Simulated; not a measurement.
# A frame of liquid B2O3 from 2600 K (165 atoms): where an added charge goes

Does an extra electron or hole in a frame of liquid B2O3 from 2600 K (165 atoms) stay spread out, or do the atoms trap it?

Calculated with an electronic-structure code; Kohn-Sham DFT, PBE, PAW (set soft_2), plane waves.

## Step 1: The starting structure

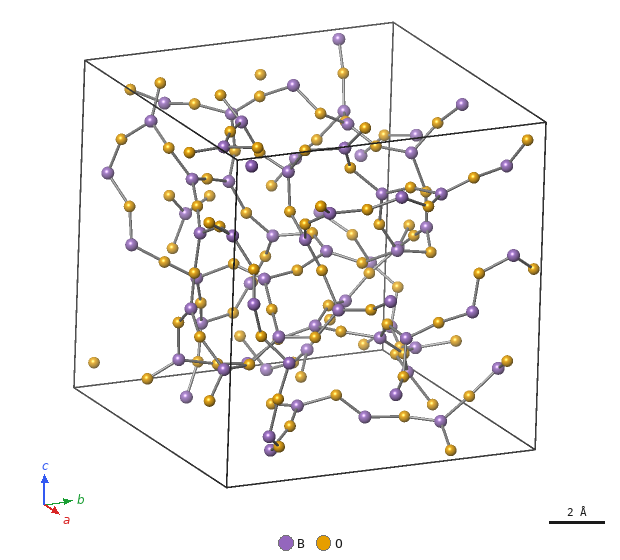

The starting structure, seen slightly off an axis (boron purple, oxygen orange). Bonds to atoms that aren't drawn are left out. Some periodic images of atoms are drawn too.

The cell holds 165 atoms: 66 B and 99 O. Cell: a = 12.541 Å, b = 12.541 Å, c = 12.541 Å, α = 90.0°, β = 90.0°, γ = 90.0°. 165 atoms (66 B, 99 O) placed at random at 1.93 g/cm³, melted at 3000 K for 20 ps at fixed volume with the Buckingham and Coulomb pair potential of Guillot and Sator (Geochim. Cosmochim. Acta 71, 1249 (2007)) with the boron terms of Wang et al. (J. Non-Cryst. Solids 498, 294 (2018)). Snapshot at the end of a hold of 10 ps at 2600 K and fixed volume.

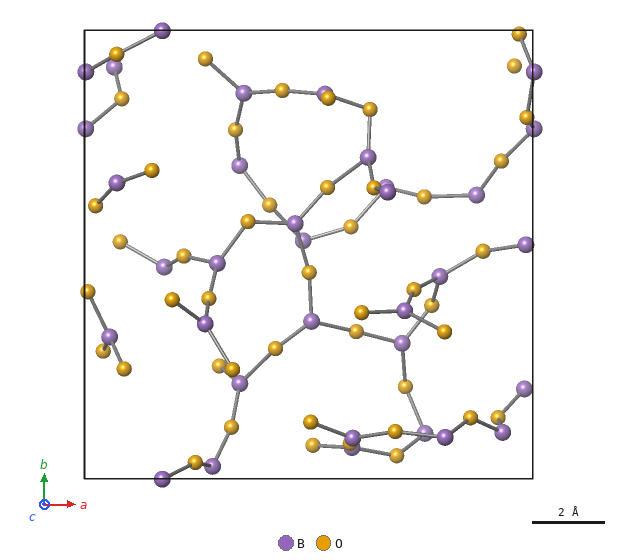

A slice 6 Å thick through the middle of the cell. Bonds to atoms that aren't drawn are left out.

Limits known from the start: The network of bonds at the start is that of the classical potential that made the cell, and needn't be the one that DFT or experiment would give. The Brillouin zone is sampled at Γ only, in a cell whose shortest periodic width is 13 Å. The liquid is relaxed first, so the results are those of a frozen frame at zero temperature.

## Step 2: Single point at the start

A single point comes first, to see the forces before anything moves.

Contents of input.yaml:

```yaml
crystal:
  lattice:
    - [12.5412, 0.0, 0.0]
    - [0.0, 12.5412, 0.0]
    - [0.0, 0.0, 12.5412]
  atoms:
    - { symbol: B, position: [0.81853, 0.23126, 0.03196] }
    - { symbol: B, position: [0.49838, 0.08521, 0.22802] }
    - { symbol: B, position: [0.47005, 0.56877, 0.49442] }
    - { symbol: B, position: [0.06881, 0.78931, 0.99388] }
    - { symbol: B, position: [0.58109, 0.78874, 0.13385] }
    - { symbol: B, position: [0.67644, 0.63884, 0.72418] }
    - { symbol: B, position: [0.87054, 0.94264, 0.83363] }
    - { symbol: B, position: [0.34657, 0.21196, 0.41662] }
    - { symbol: B, position: [0.88718, 0.36376, 0.76109] }
    - { symbol: B, position: [0.05838, 0.59489, 0.00407] }
    - { symbol: B, position: [0.29645, 0.48003, 0.49878] }
    - { symbol: B, position: [0.23554, 0.28829, 0.23546] }
    - { symbol: B, position: [0.00289, 0.7801, 0.44698] }
    - { symbol: B, position: [0.93279, 0.10311, 0.52735] }
    - { symbol: B, position: [0.53417, 0.80177, 0.78762] }
    - { symbol: B, position: [0.97143, 0.5534, 0.81369] }
    - { symbol: B, position: [0.40282, 0.65847, 0.85158] }
    - { symbol: B, position: [0.3378, 0.50997, 0.96727] }
    - { symbol: B, position: [0.19898, 0.92397, 0.14003] }
    - { symbol: B, position: [0.0031, 0.90706, 0.60481] }
    - { symbol: B, position: [0.86502, 0.75787, 0.07364] }
    - { symbol: B, position: [0.35557, 0.85956, 0.43758] }
    - { symbol: B, position: [0.98268, 0.05579, 0.96981] }
    - { symbol: B, position: [0.87458, 0.63229, 0.34408] }
    - { symbol: B, position: [0.26924, 0.34498, 0.67206] }
    - { symbol: B, position: [0.59839, 0.09036, 0.64396] }
    - { symbol: B, position: [0.2376, 0.63404, 0.11488] }
    - { symbol: B, position: [0.0521, 0.23778, 0.85739] }
    - { symbol: B, position: [0.9887, 0.13879, 0.13587] }
    - { symbol: B, position: [0.62324, 0.91673, 0.94908] }
    - { symbol: B, position: [0.05613, 0.31604, 0.51215] }
    - { symbol: B, position: [0.48779, 0.53073, 0.27608] }
    [... 127 atom lines left out ...]
    - { symbol: O, position: [0.5761, 0.35246, 0.08608] }
    - { symbol: O, position: [0.48719, 0.70953, 0.8044] }
    - { symbol: O, position: [0.97341, 0.7388, 0.02004] }
    - { symbol: O, position: [0.75616, 0.53627, 0.96178] }
    - { symbol: O, position: [0.30946, 0.8996, 0.11481] }
    - { symbol: O, position: [0.6964, 0.05105, 0.36177] }
kpoints:
  mp_grid: { grid: [1, 1, 1] }
hamiltonian:
  xc: pbe
scf:
  occupations: { method: fermi_dirac, width: 0.224 }
output:
  forces: true
```

On the command line:

```console
$ dft run input.yaml --threads 4 --pin off --max-ram 8192MiB --backend cpu --events-out ev --progress --plain --runs-dir out
```

Numbers of over 12 decimals in the logs are rounded to 6 here.

Log:

```text
band count auto-derived: 588 (N_el = 792.0; filled up to band 396; 561 by the electrons, moments and atoms)
[...]
Pseudopotentials: kind: paw
Pseudopotential: B, paw, valence charge 3, recommended cutoff 420 eV (normal), B.paw
Pseudopotential: O, paw, valence charge 6, recommended cutoff 420 eV (normal), O.paw
[... 5 lines on functional and potentials left out ...]
Crystal: 165 atoms, lattice volume = 1972.501 Å³
Basis set: ecut = 420 eV, 38497 PW (Γ), exchange–correlation on 180×180×180 points (8 copies of the dense FFT grid, shifted against one another)
Bands: 588, of which v1, the nominal top of the filled ones, is band 396 counted from 1 (395 counted from 0)
Symmetry: 1 space group operations
Space group: P1 (ITA 1), of the structure as read, at distance tolerance 1.3e-4 Å
k-points: 1
[... 5 lines on functional and potentials left out ...]
Initial density: superposition of atomic densities (neutral atoms: chi_scale 0, normalization atom), corrected by the library's trained network
Initial wavefunctions: pseudopotential atomic-orbital guess
[...]
SCF iter   1: F=—  HF=-66552.163976 eV  |F-HF|=—  |Δ(HF+E_count)|=         —  Δρ=6.16e-3  dr2=9.12e-1  ethr=1.77e-3  ⟨swp⟩=6.0  Hψ=2595  notcnv=0  defer=33
preconditioner: auto → Resta (q_TF=auto, 2.343 Å⁻¹)  ε∞=3.0  [insulator: Δε(μ)=1.839 eV  Ē_g=16.480 eV  σ=0.224 eV  W_gap=0.97  n_scr=436 (ndim 8)  ℏωp=23.5 eV  f_vac=0.182  D(μ)=0.38/eV (n_scr^D=0)  ε∞_Penn≈3.0]
[...]
SCF iter  11: F=—  HF=-66552.044021 eV  |F-HF|=—  |Δ(HF+E_count)|=   3.44e-8  Δρ=3.07e-6  dr2=2.23e-7  ethr=1.26e-11  ⟨swp⟩=5.0  Hψ=1638  notcnv=0
SCF iter  12: F=-66552.044021 eV  HF=-66552.044021 eV  |F-HF|=1.95e-9  |Δ(HF+E_count)|=   1.64e-8  Δρ=7.43e-7  dr2=1.08e-8  ethr=1.26e-11  ⟨swp⟩=2.0  Hψ=1784  notcnv=0
SCF 1 converged in 12 iterations: F = -66552.044021 eV  dr2 = 1.08e-8
[...]
SCF converged after 12 iterations
Free energy (F): -66552.044021 eV
Harris-Foulkes:  -66552.044021 eV  (|F-HF|=1.95e-9)
Internal energy: -66551.763805 eV  (E = F + TS)
E sigma→0 (E₀):  -66551.903913 eV
Entropy (-TS):   -0.280216 eV (-1.698 meV/atom)
Fermi energy:    3.479996 eV
--- Per-component energies (eV) ---
[...]
Σ components = -66552.044021   (vs F -66552.044021, Δ=0.00e0)
--- Forces (eV/Å), atoms counted from 1 ---
  atom   1  B     -0.01866282    -0.08245665     0.25789377
  atom   2  B     -0.80879423     2.13774784     3.41400029
  atom   3  B      1.74853889    -2.22107166    -1.91882458
  atom   4  B      2.00336313     2.90790867     3.02048575
[...]
atom 165  O      1.15789982    -0.06182530    -0.49624378
  max |Σ_I F_I| component: 2.09e-5 eV/Å
```

Run time: 37 s. Hardware: 4 threads of Arm Neoverse V2, shared host; peak memory 3 GiB.

The r.m.s. force at the start is 1.8 eV/Å.

## Step 3: Relaxation

The atoms are relaxed in the fixed cell, aiming at the force tolerance of the input.

Contents of input.yaml:

```yaml
crystal:
  lattice:
    - [12.5412, 0.0, 0.0]
    - [0.0, 12.5412, 0.0]
    - [0.0, 0.0, 12.5412]
  atoms:
    [... the 165 atom lines of step 2 ...]
kpoints:
  mp_grid: { grid: [1, 1, 1] }
hamiltonian:
  xc: pbe
scf:
  occupations: { method: fermi_dirac, width: 0.224 }
output:
  forces: true
relax:
  f_tol: 0.06
  max_steps: 150
```

Log:

```text
[...]
Crystal: 165 atoms, lattice volume = 1972.501 Å³
Basis set: ecut = 420 eV, 38497 PW (Γ), exchange–correlation on 180×180×180 points (8 copies of the dense FFT grid, shifted against one another)
Bands: 588, of which v1, the nominal top of the filled ones, is band 396 counted from 1 (395 counted from 0)
Symmetry: 1 space group operations
[...]
k-points: 1
[...]
SCF iter   1: F=—  HF=-66552.163976 eV  |F-HF|=—  |Δ(HF+E_count)|=         —  Δρ=6.16e-3  dr2=9.12e-1  ethr=1.77e-3  ⟨swp⟩=6.0  Hψ=2595  notcnv=0  defer=33
[...]
SCF iter   8: F=-66552.044012 eV  HF=-66552.044018 eV  |F-HF|=5.91e-6  |Δ(HF+E_count)|=   2.14e-5  Δρ=3.21e-5  dr2=1.91e-5  ethr=1.14e-8  ⟨swp⟩=3.0  Hψ=1781  notcnv=0
SCF 1 converged in 8 iterations: F = -66552.044012 eV  dr2 = 1.91e-5
[...]
relax step   1: F+E_penalty+E_count = -66552.04401170 eV  Δ(F+E_penalty+E_count) = +0.000e0 eV  max|allowed force component| = 6.123e0 eV/Å  Δτ_max = 0.0000 Å  (8 SCF iters, dr2 threshold 9.00e-5 eV, accepted)
[...]
relax step   2: F+E_penalty+E_count = -66570.91979966 eV  Δ(F+E_penalty+E_count) = -1.888e1 eV  max|allowed force component| = 4.647e0 eV/Å  Δτ_max = 0.1948 Å  (8 SCF iters, dr2 threshold 1.00e-4 eV, accepted)
[...]
relax step   3: F+E_penalty+E_count = -66585.16219813 eV  Δ(F+E_penalty+E_count) = -1.424e1 eV  max|allowed force component| = 1.510e0 eV/Å  Δτ_max = 0.1948 Å  (8 SCF iters, dr2 threshold 1.00e-4 eV, accepted)
relax step   4: F+E_penalty+E_count = -66590.73400100 eV  Δ(F+E_penalty+E_count) = -5.572e0 eV  max|allowed force component| = 9.404e-1 eV/Å  Δτ_max = 0.1948 Å  (8 SCF iters, dr2 threshold 1.00e-4 eV, accepted)
relax step   5: F+E_penalty+E_count = -66593.66195751 eV  Δ(F+E_penalty+E_count) = -2.928e0 eV  max|allowed force component| = 7.590e-1 eV/Å  Δτ_max = 0.1949 Å  (8 SCF iters, dr2 threshold 9.34e-5 eV, accepted)
relax step   6: F+E_penalty+E_count = -66595.48178249 eV  Δ(F+E_penalty+E_count) = -1.820e0 eV  max|allowed force component| = 9.671e-1 eV/Å  Δτ_max = 0.1977 Å  (7 SCF iters, dr2 threshold 1.00e-4 eV, accepted)
relax step   7: F+E_penalty+E_count = -66596.40554950 eV  Δ(F+E_penalty+E_count) = -9.238e-1 eV  max|allowed force component| = 7.804e-1 eV/Å  Δτ_max = 0.1948 Å  (6 SCF iters, dr2 threshold 1.00e-4 eV, accepted)
relax step   8: F+E_penalty+E_count = -66597.44796217 eV  Δ(F+E_penalty+E_count) = -1.042e0 eV  max|allowed force component| = 1.164e0 eV/Å  Δτ_max = 0.1905 Å  (6 SCF iters, dr2 threshold 1.00e-4 eV, accepted)
relax step   9: F+E_penalty+E_count = -66598.54163995 eV  Δ(F+E_penalty+E_count) = -1.094e0 eV  max|allowed force component| = 1.481e0 eV/Å  Δτ_max = 0.2000 Å  (6 SCF iters, dr2 threshold 1.00e-4 eV, accepted)
relax step  10: F+E_penalty+E_count = -66599.25167702 eV  Δ(F+E_penalty+E_count) = -7.100e-1 eV  max|allowed force component| = 1.475e0 eV/Å  Δτ_max = 0.1947 Å  (6 SCF iters, dr2 threshold 1.00e-4 eV, accepted)
relax step  11: F+E_penalty+E_count = -66599.99323543 eV  Δ(F+E_penalty+E_count) = -7.416e-1 eV  max|allowed force component| = 9.233e-1 eV/Å  Δτ_max = 0.2000 Å  (6 SCF iters, dr2 threshold 1.00e-4 eV, accepted)
relax step  12: F+E_penalty+E_count = -66600.60740457 eV  Δ(F+E_penalty+E_count) = -6.142e-1 eV  max|allowed force component| = 6.579e-1 eV/Å  Δτ_max = 0.1950 Å  (6 SCF iters, dr2 threshold 1.00e-4 eV, accepted)
relax step  13: F+E_penalty+E_count = -66601.14187936 eV  Δ(F+E_penalty+E_count) = -5.345e-1 eV  max|allowed force component| = 4.145e-1 eV/Å  Δτ_max = 0.2000 Å  (6 SCF iters, dr2 threshold 1.00e-4 eV, accepted)
relax step  14: F+E_penalty+E_count = -66601.52769879 eV  Δ(F+E_penalty+E_count) = -3.858e-1 eV  max|allowed force component| = 4.384e-1 eV/Å  Δτ_max = 0.1951 Å  (6 SCF iters, dr2 threshold 6.82e-5 eV, accepted)
relax step  15: F+E_penalty+E_count = -66601.91529139 eV  Δ(F+E_penalty+E_count) = -3.876e-1 eV  max|allowed force component| = 2.095e-1 eV/Å  Δτ_max = 0.2000 Å  (6 SCF iters, dr2 threshold 7.63e-5 eV, accepted)
relax step  16: F+E_penalty+E_count = -66602.19967519 eV  Δ(F+E_penalty+E_count) = -2.844e-1 eV  max|allowed force component| = 1.345e-1 eV/Å  Δτ_max = 0.2000 Å  (7 SCF iters, dr2 threshold 1.00e-5 eV, accepted)
relax step  17: F+E_penalty+E_count = -66602.35816961 eV  Δ(F+E_penalty+E_count) = -1.585e-1 eV  max|allowed force component| = 1.528e-1 eV/Å  Δτ_max = 0.2000 Å  (7 SCF iters, dr2 threshold 4.13e-6 eV, accepted)
relax step  18: F+E_penalty+E_count = -66602.34812272 eV  Δ(F+E_penalty+E_count) = +1.005e-2 eV  max|allowed force component| = 5.141e-1 eV/Å  Δτ_max = 0.2000 Å  (7 SCF iters, dr2 threshold 9.61e-6 eV, rejected (line search))
relax step  19: F+E_penalty+E_count = -66602.39790076 eV  Δ(F+E_penalty+E_count) = -3.973e-2 eV  max|allowed force component| = 3.983e-2 eV/Å  Δτ_max = 0.1000 Å  (8 SCF iters, accepted)
relax step  20: F+E_penalty+E_count = -66602.39910630 eV  Δ(F+E_penalty+E_count) = -1.206e-3 eV  max|allowed force component| = 1.564e-1 eV/Å  Δτ_max = 0.0988 Å  (9 SCF iters, accepted)
relax step  21: F+E_penalty+E_count = -66602.38599452 eV  Δ(F+E_penalty+E_count) = +1.311e-2 eV  max|allowed force component| = 2.002e-1 eV/Å  Δτ_max = 0.0516 Å  (8 SCF iters, rejected (line search))
relax step  22: F+E_penalty+E_count = -66602.40969697 eV  Δ(F+E_penalty+E_count) = -1.059e-2 eV  max|allowed force component| = 7.407e-2 eV/Å  Δτ_max = 0.0254 Å  (8 SCF iters, accepted)
relax step  23: F+E_penalty+E_count = -66602.40436306 eV  Δ(F+E_penalty+E_count) = +5.334e-3 eV  max|allowed force component| = 1.081e-1 eV/Å  Δτ_max = 0.0750 Å  (8 SCF iters, rejected (line search))
[...]
relax step  24: F+E_penalty+E_count = -66602.41369627 eV  Δ(F+E_penalty+E_count) = -3.999e-3 eV  max|allowed force component| = 3.657e-2 eV/Å  Δτ_max = 0.0375 Å  (8 SCF iters, accepted)
SCF converged after 8 iterations
Free energy (F): -66602.413696 eV
[...]
Internal energy: -66602.411892 eV  (E = F + TS)
E sigma→0 (E₀):  -66602.412794 eV
Entropy (-TS):   -0.001804 eV (-0.011 meV/atom)
Fermi energy:    3.423323 eV
[...]
--- Forces (eV/Å), atoms counted from 1 ---
  atom   1  B     -0.00009628    -0.00399168    -0.00599546
  atom   2  B      0.00477274    -0.00398536     0.00755652
  atom   3  B      0.01720181    -0.00586013     0.00750464
  atom   4  B     -0.02746684     0.01896681    -0.00693307
  atom   5  B      0.00715582    -0.01226150     0.00181110
  atom   6  B     -0.00351585    -0.00746478     0.01101196
  atom   7  B     -0.00446297    -0.00836915    -0.01179681
  atom   8  B      0.01893547    -0.01496337     0.01995990
  atom   9  B     -0.02298322    -0.00252857    -0.00806409
  atom  10  B     -0.01037004    -0.01043354     0.00337328
  atom  11  B      0.00001341     0.02709408    -0.03448253
  atom  12  B     -0.00669744     0.01086899     0.01090749
  atom  13  B      0.00741275     0.00831282    -0.02322320
  atom  14  B      0.00138294     0.01526103    -0.00512893
[...]
atom 164  O     -0.00556103    -0.00626034     0.00027925
  atom 165  O     -0.01115232     0.00314157     0.00893373
  max |Σ_I F_I| component: 3.30e-5 eV/Å
--- Relaxed structure (24 steps of the walk, 21 accepted, 0 SCFs on fresh bases) ---
  F+E_penalty+E_count = -66602.41369627 eV   max|allowed force component| = 3.657e-2 eV/Å
  atoms:
    - { symbol: B, position: [0.793303, 0.257901, 0.037696] }
    - { symbol: B, position: [0.501248, 0.146219, 0.220313] }
    - { symbol: B, position: [0.462938, 0.504778, 0.485838] }
    - { symbol: B, position: [0.089287, 0.817893, 0.999508] }
[...]
- { symbol: O, position: [0.688821, 0.040706, 0.371083] }
```

Wall time 9.5 min (4 threads); peak memory 3 GiB.

The relaxation converged after 24 steps, 50.4 eV below its start, with a largest force component of 0.037 eV/Å.

(Part 1 of 4 ends here.)

[Logs are printed without paths, hosts, clocks, repeated set-up lines and the standing remarks that a program may print on its own settings, such as how far it seeks lower states.]

[Hosts, paths, dates, database ids (printed as entryN), source tags and the programs' standing remarks are cut or masked in the printed files.]
